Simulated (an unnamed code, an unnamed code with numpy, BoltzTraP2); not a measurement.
# Carriers in CaGaSiH, part 2 of 3

Wanted: the gap, valleys, effective masses and constant-relaxation-time transport of CaGaSiH.

unnamed code; DFT PBEsol, scalar-relativistic, plane waves, PAW.

So far, gap on the ground-state mesh (eV): step 2 (a first look on a coarse mesh) 0.151; step 3 (the cell as tabulated) 0.167; step 4 (band mesh and path) 0.167.

### Step 5. Effective masses

Central differences along 13 directions give the curvature at each extremum. Two step lengths are used, which the caption names.

input.yaml

```yaml
crystal:
  lattice:
    - [4.0911002717, 0.0, 0.0]
    - [-2.0455501358, 3.5429967647, 0.0]
    - [0.0, 0.0, 4.7628]
  atoms:
    - { symbol: Ca, position: [0.3333333333, 0.6666666667, -0.001879937] }
    - { symbol: Ga, position: [0.0, 0.0, 0.5564226701] }
    - { symbol: Si, position: [0.6666666667, 0.3333333333, 0.4350671662] }
    - { symbol: H, position: [0.0, 0.0, 0.9258901007] }
kpoints:
  mp_grid: { grid: [12, 12, 8] }
hamiltonian:
  xc: pbesol
scf:
  occupations: { method: gaussian, width: 0.01 }
  n_extra_bands: 10
output:
  eigenvalues: true
  eigenstates:
    kpoints:
      - [0.0, -0.5, 0.0]
      - [0.005208951, -0.502604475, 0.0]
      - [0.0, -0.495488916, 0.0]
      - [0.0, -0.5, 0.006064185]
      - [0.003683284, -0.498651824, 0.0]
      - [0.003683284, -0.50503146, 0.0]
      - [0.003683284, -0.501841642, 0.004288027]
      - [0.003683284, -0.501841642, -0.004288027]
      [... 204 more points cut here ...]
checkpoint:
  read: start.run
  write: ck
  compress: false
  write_wavefunctions: false
  write_every: 100000
```

On the command line:

```console
$ dft run input.yaml --threads 2 --pin off --max-ram 5120MiB --backend cpu --events-out ev --progress --plain --runs-dir out
```

Numbers of over 12 decimals in the logs are rounded to 6 here.

Log:

```text
[...]
Crystal: 4 atoms, lattice volume = 69.036 Å³
Basis set: ecut = 420 eV, 1347 PW (Γ)
Bands: 24, of which v1, the nominal top of the filled ones, is band 14 counted from 1 (13 counted from 0)
Symmetry: 6 space group operations
[...]
k-points: 131 of 1152 (time reversal used)
[...]
SCF iter   3: F=-6175.736594 eV  HF=-6175.736594 eV  |F-HF|=5.46e-11  |Δ(HF+E_count)|=  1.03e-10  Δρ=3.56e-7  dr2=1.11e-10  ethr=1.41e-12  ⟨swp⟩=1.0  Hψ=7565  notcnv=0
SCF 1 converged in 3 iterations: F = -6175.736594 eV  dr2 = 1.11e-10
[...]
SCF converged after 3 iterations
Free energy (F): -6175.736594 eV
[...]
Internal energy: -6175.736594 eV  (E = F + TS)
E sigma→0 (E₀):  -6175.736594 eV
Fermi energy:    8.046350 eV
[...]
--- Band table (eV; the first three rows and the last of 131) ---
  k-point 0: bands = [... 10 lower, 3.2207, 5.6438, 7.0866, 7.0866, 8.9310, 10.7814, 10.7814, 11.3598, ... 6 higher]
  k-point 1: bands = [... 10 lower, 2.7826, 6.0899, 7.1483, 7.1483, 9.0327, 10.3273, 10.3273, 11.3181, ... 6 higher]
  k-point 2: bands = [... 10 lower, 1.9979, 6.8973, 7.3169, 7.3169, 9.2755, 9.8129, 9.8129, 10.8511, ... 6 higher]
  k-point 130: bands = [... 10 lower, 0.5122, 3.1378, 4.1308, 5.9638, 9.4265, 11.4683, 11.5392, 11.7723, ... 6 higher]
```

Elapsed: 17 s, on 2 threads of Arm Neoverse V2, shared host; peak memory 0.5 GiB.

Numbers from this step:

| Quantity | Value |
| --- | --- |
| gap | 0.1672 eV |
| least direct gap at the extrema | 1.292 eV |

Principal masses from central differences at 0.008 and 0.03 1/Å; none where several bands meet, where no mass tensor could be fitted or where the gap at the point is too small for a parabola. Band extrema:

```
      band  point      k1      k2    k3  valleys in the zone  degeneracy  E - E_VBM (eV)  direct gap there (eV)  m1 (m_e)  m2 (m_e)  m3 (m_e)  DOS mass of one valley (m_e)  conductivity mass (m_e)  non-parabolicity (1/eV)
conduction      M       0    -0.5     0                    3           1          0.1672                  1.292     0.129     0.278      2.65                         0.457                    0.256                        -
conduction      K  0.3333  0.3333     0                    2           1          0.3496                  1.337     0.182       0.6       0.6                         0.403                     0.34                        -
conduction      Γ       0       0     0                    1           1           0.968                  1.844     0.108     0.108     0.977                         0.225                    0.153                     0.61
   valence      A       0       0  -0.5                    1           1               0                  1.341     0.254      0.32      0.32                         0.296                    0.294                        -
```

Cartesian directions of the cell. Directional masses, by row:

```
      band  point  branch from the edge  offset from the edge (eV)  m along 100 (m_e)  m along 010 (m_e)  m along 001 (m_e)  m along 110 (m_e)  m along 101 (m_e)  m along 011 (m_e)  m along 111 (m_e)
conduction      M                     1                          0              0.129              0.592              0.438              0.212                0.2               2.48              0.351
conduction      K                     1                          0                0.6                0.6              0.182                0.6              0.279              0.279               0.34
conduction      Γ                     1                          0              0.108              0.108              0.981              0.108              0.194              0.194              0.153
   valence      A                     1                          0              0.319              0.319              0.253              0.319              0.284              0.284              0.294
```

Band alignment, in eV, zero at the valence-band maximum:

```
              energy (eV)
conduction M         0.17
conduction K         0.35
conduction Γ         0.97
   valence A         0.00
```

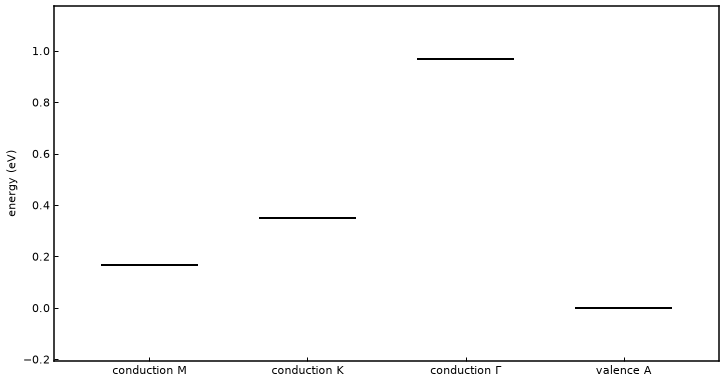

Band alignment.

The refined gap is 0.167 eV, within a few meV of the value on the ground-state mesh.

### Step 6. Boltzmann transport at constant relaxation time

The bands are interpolated by star functions and summed on a fine mesh. With rigid bands and one relaxation time τ, the Seebeck coefficient is free of τ and the conductivities scale with it.

This step: DFT PBEsol, scalar-relativistic, plane waves, PAW (unnamed code with numpy post-processing).

Numbers from this step:

```yaml
hole_density_of_states_mass_at_300_k: 0.298 m_e, all valleys
electron_density_of_states_mass_at_300_k: 1.02 m_e, all valleys; rough where light
gap_used: 0.1672 eV
```

Rigid bands, constant relaxation time; rows that the mesh does not resolve are left out; y agrees with x. Transport, by row, the first 40 of 48 rows:

```
T (K)  doping (cm^-3, + holes)  mu - E_VBM (eV)  S x (uV/K)  S z (uV/K)  sigma/tau x (1/(Ω m s))  sigma/tau z (1/(Ω m s))  kappa_e/tau x (W/(m K s))  kappa_e/tau z (W/(m K s))  S² sigma/tau x (W/(m K² s))  S² sigma/tau z (W/(m K² s))  R_H, B along z (cm³/C)  Lorenz number (1e-8 V²/K²)  conductivity mass (m_e)  minority/majority carriers  mean S with tau ~ 1/DOS (uV/K)
  300                 -1.00e21           0.4481       -36.5       -59.5                  1.05e20                  3.67e19                    7.43e14                    2.64e14                      1.40e11                      1.30e11                -0.00339                        2.36                    0.342                    1.20e-10                           -16.2
  300                 -3.00e20           0.3021       -76.3         -85                  3.71e19                  8.63e18                    2.44e14                    6.68e13                      2.16e11                      6.24e10                 -0.0115                        2.23                    0.306                     1.10e-7                           -47.7
  300                 -1.00e20           0.2287      -141.3      -129.1                  1.28e19                  3.17e18                    7.73e13                    2.12e13                      2.56e11                      5.29e10                 -0.0352                        2.03                    0.293                     5.90e-6                          -100.2
  300                 -3.00e19           0.1796      -229.2      -206.5                  3.88e18                  1.07e18                    2.28e13                    6.51e12                      2.04e11                      4.57e10                  -0.118                        1.96                    0.287                     1.30e-4                          -172.7
  300                 -1.00e19           0.1456        -317      -288.9                  1.30e18                  3.78e17                    7.91e12                    2.52e12                      1.31e11                      3.16e10                  -0.354                        2.05                    0.284                      0.0015                            -248
  300                 -3.00e18           0.1129      -407.2      -355.4                  4.01e17                  1.22e17                    3.62e12                    1.91e12                      6.64e10                      1.54e10                   -1.13                         3.3                    0.279                       0.017                          -274.6
  300                 -1.00e18           0.0869      -428.7      -265.3                  1.60e17                  5.62e16                    4.25e12                    3.01e12                      2.94e10                       3.96e9                   -2.45                        10.2                        -                        0.12                           -75.2
  300                 -1.00e17           0.0627      -246.7        62.3                  8.76e16                  4.77e16                    6.53e12                    3.42e12                       5.33e9                       1.86e8                   -1.61                        24.6                        -                        0.78                           197.8
  300                  1.00e17           0.0561      -148.1         145                  8.25e16                  5.22e16                    6.84e12                    3.15e12                       1.81e9                       1.10e9                  -0.322                        25.9                        -                        0.78                           232.8
  300                  1.00e18            0.031         176       271.5                  1.09e17                  1.01e17                    5.28e12                    1.97e12                       3.39e9                       7.46e9                    3.25                        13.1                        -                        0.12                           244.8
  300                  3.00e18            0.002       235.4       235.1                  2.49e17                  2.52e17                    3.41e12                    1.90e12                      1.38e10                      1.39e10                    1.92                        3.87                    0.343                       0.014                           182.2
  300                  1.00e19          -0.0402         173       155.4                  7.68e17                  7.53e17                    5.59e12                    4.57e12                      2.30e10                      1.82e10                   0.618                        2.29                     0.37                     8.50e-4                           102.7
  300                  3.00e19          -0.0949       116.2        95.9                  2.16e18                  1.90e18                    1.53e13                    1.24e13                      2.92e10                      1.74e10                   0.205                         2.3                    0.408                     3.40e-5                            54.1
  300                  1.00e20          -0.1899        69.5        55.2                  6.94e18                  4.84e18                    4.88e13                    3.42e13                      3.35e10                      1.48e10                  0.0597                        2.35                    0.451                     2.60e-7                            30.9
  300                  3.00e20          -0.3341        47.2        40.7                  1.98e19                  1.17e19                    1.51e14                    8.70e13                      4.40e10                      1.94e10                  0.0207                        2.52                    0.494                    3.30e-10                             8.5
  300                  1.00e21          -0.5557        30.8        24.5                  6.55e19                  3.10e19                    4.72e14                    2.27e14                      6.20e10                      1.85e10                  0.0107                        2.41                    0.522                    1.90e-14                             6.8
  600                 -1.00e21           0.4366       -71.3        -109                  1.01e20                  3.77e19                    1.31e15                    5.36e14                      5.16e11                      4.48e11                -0.00341                         2.2                    0.352                     3.20e-6                           -34.9
  600                 -3.00e20           0.2831      -136.5      -167.2                  3.52e19                  9.51e18                    4.16e14                    1.51e14                      6.55e11                      2.66e11                 -0.0115                        2.05                    0.318                     2.10e-4                           -91.1
  600                 -1.00e20           0.1938      -215.3      -227.8                  1.23e19                  3.20e18                    1.45e14                    5.71e13                      5.68e11                      1.66e11                 -0.0345                        2.09                    0.306                      0.0034                            -155
  600                 -3.00e19           0.1215      -292.4      -262.2                  3.97e18                  1.10e18                    7.70e13                    4.24e13                      3.39e11                      7.59e10                  -0.103                        3.62                        -                       0.044                          -154.7
  600                 -1.00e19           0.0739      -286.9      -153.3                  1.89e18                  6.44e17                    9.35e13                    5.43e13                      1.56e11                      1.51e10                  -0.169                        9.09                        -                        0.25                             -16
  600                 -3.00e18           0.0482      -217.9       -28.6                  1.41e18                  5.97e17                    1.13e14                    5.59e13                      6.67e10                       4.90e8                  -0.138                        13.7                        -                        0.64                            70.6
  600                 -1.00e18             0.04      -182.9        11.6                  1.32e18                  6.08e17                    1.17e14                    5.46e13                      4.41e10                     81900000                  -0.105                        14.9                        -                        0.86                            91.1
  600                 -1.00e17           0.0362      -165.1        29.1                  1.29e18                  6.16e17                    1.19e14                    5.37e13                      3.51e10                       5.21e8                 -0.0861                        15.3                        -                        0.98                              99
  600                  1.00e17           0.0354        -161        32.9                  1.28e18                  6.18e17                    1.19e14                    5.35e13                      3.32e10                       6.68e8                 -0.0817                        15.3                        -                        0.98                           100.6
  600                  1.00e18           0.0315        -142        49.4                  1.26e18                  6.30e17                    1.21e14                    5.25e13                      2.54e10                       1.54e9                 -0.0604                        15.6                        -                        0.86                           107.4
  600                  3.00e18            0.023       -97.4        82.3                  1.22e18                  6.66e17                    1.22e14                    4.98e13                      1.16e10                       4.51e9                -0.00823                        15.7                        -                        0.63                           119.4
  600                  1.00e19          -0.0055        43.7       149.6                  1.30e18                  8.71e17                    1.12e14                    4.02e13                       2.49e9                      1.95e10                    0.15                        12.7                        -                        0.23                           133.7
  600                  3.00e19          -0.0651       160.2       159.7                  2.30e18                  1.74e18                    7.61e13                    3.35e13                      5.92e10                      4.43e10                   0.169                        4.88                        -                       0.031                           108.9
  600                  1.00e20          -0.1714       131.1         111                  6.88e18                  4.63e18                    1.07e14                    6.64e13                      1.18e11                      5.70e10                   0.061                        2.55                     0.46                      0.0012                            61.6
  600                  3.00e20          -0.3186        92.9        78.3                  2.00e19                  1.15e19                    3.03e14                    1.69e14                      1.72e11                      7.07e10                  0.0237                        2.51                    0.493                     2.40e-5                            27.5
  600                  1.00e21          -0.5454        59.5        51.6                  6.44e19                  3.07e19                    9.16e14                    4.53e14                      2.28e11                      8.16e10                  0.0106                        2.39                     0.53                     8.80e-8                            13.9
  900                 -1.00e21           0.4175      -102.5      -147.1                  9.60e19                  3.90e19                    1.73e15                    7.88e14                      1.01e12                      8.44e11                -0.00344                        2.04                    0.366                     1.50e-4                           -57.8
  900                 -3.00e20           0.2501      -178.8      -220.9                  3.30e19                  1.05e19                    5.85e14                    2.63e14                      1.05e12                      5.12e11                 -0.0115                        2.08                    0.333                      0.0043                          -118.1
  900                 -1.00e20           0.1435      -243.9      -256.1                  1.22e19                  3.80e18                    3.36e14                    1.87e14                      7.28e11                      2.49e11                 -0.0305                        3.38                        -                       0.047                          -126.8
  900                 -3.00e19           0.0655        -234      -163.2                  5.78e18                  2.09e18                    4.06e14                    2.31e14                      3.17e11                      5.56e10                 -0.0469                        8.49                        -                         0.3                           -20.7
  900                 -1.00e19           0.0326      -179.5       -71.1                  4.58e18                  1.90e18                    4.67e14                    2.40e14                      1.48e11                       9.59e9                 -0.0353                        11.8                        -                        0.65                            36.6
  900                 -3.00e18           0.0199      -148.6       -33.3                  4.31e18                  1.89e18                    4.86e14                    2.37e14                      9.51e10                       2.09e9                  -0.025                        12.8                        -                        0.88                            54.5
  900                 -1.00e18           0.0162      -138.7       -22.5                  4.24e18                  1.90e18                    4.90e14                    2.36e14                      8.16e10                       9.57e8                 -0.0214                          13                        -                        0.96                            59.1
  900                 -1.00e17           0.0145      -134.1       -17.6                  4.22e18                  1.90e18                    4.92e14                    2.35e14                      7.58e10                       5.90e8                 -0.0197                        13.1                        -                           1                            61.1
```

Mean of the diagonal. The Seebeck coefficient by p-type doping:

```
p-type doping (cm^-3)  300 K (μV/K)  600 K (μV/K)  900 K (μV/K)
               1.0e17         -50.4         -96.4         -94.2
               1.0e18           208         -78.2         -89.5
               3.0e18           235         -37.5         -78.9
               1.0e19           167            79         -41.2
               3.0e19           109           160          53.8
               1.0e20          64.8           124           149
               3.0e20            45            88           126
               1.0e21          28.7          56.9          85.2
```

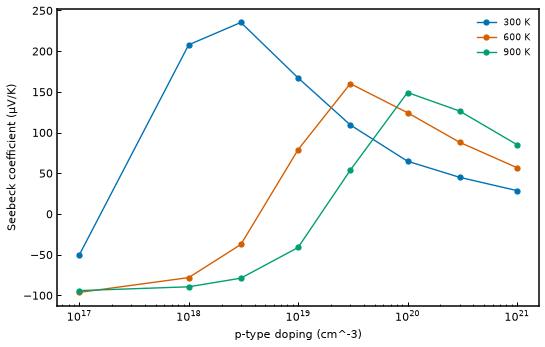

Seebeck coefficient against p-type doping.

[end of part 2 of 3]

[Launcher and loader lines and one remark on files are left out of these logs.]

[Logs are printed without paths, hosts, clocks, repeated set-up lines and the standing remarks that a program may print on its own settings, such as how far it seeks lower states.]

[Hosts, paths, dates, database ids (printed as entryN), source tags and the programs' standing remarks are cut or masked in the printed files.]
